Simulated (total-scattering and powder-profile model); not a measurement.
# BaCoO₃: G(r) from the crystal structure

BaCoO₃ in the hexagonal space group P6₃/mmc, with a = 5.590 Å and c = 4.820 Å. G(r) = 4πr(ρ(r) − ρ₀) was simulated for X-rays from the atoms' positions and thermal motion, cut at Q = 22 Å⁻¹ as a measurement would be.

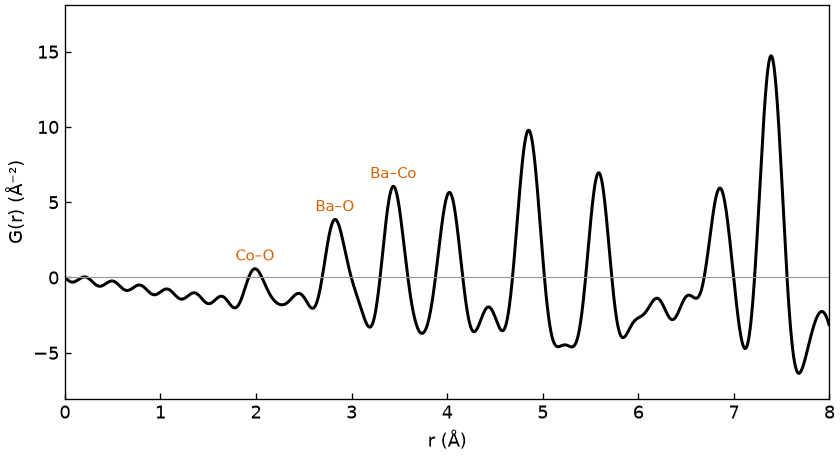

Co–O pairs make the first peak, at 1.99 Å. In the structure Co has six O neighbours at 2.01 Å. Next come Co–Co pairs at 2.41 Å. Below the first distance there are no pairs, so G(r) falls along −4πρ₀r, here with ρ₀ = 0.077 atoms/Å³; the ripples on that line and between the peaks come from the cut at Q = 22 Å⁻¹. With X-rays a pair counts by the product of its electrons: Ba–Ba weighs 49 times as much as O–O.

```
 pair  distance (Å)  neighbours per first atom
 Co–O          2.01                          6
Co–Co          2.41                          2
  O–O  2.79 to 2.90                          8
 Ba–O  2.79 to 2.90                         12
Ba–Co          3.44                          6
 Co–O          3.96                          6
Ba–Ba          4.03                          6
```
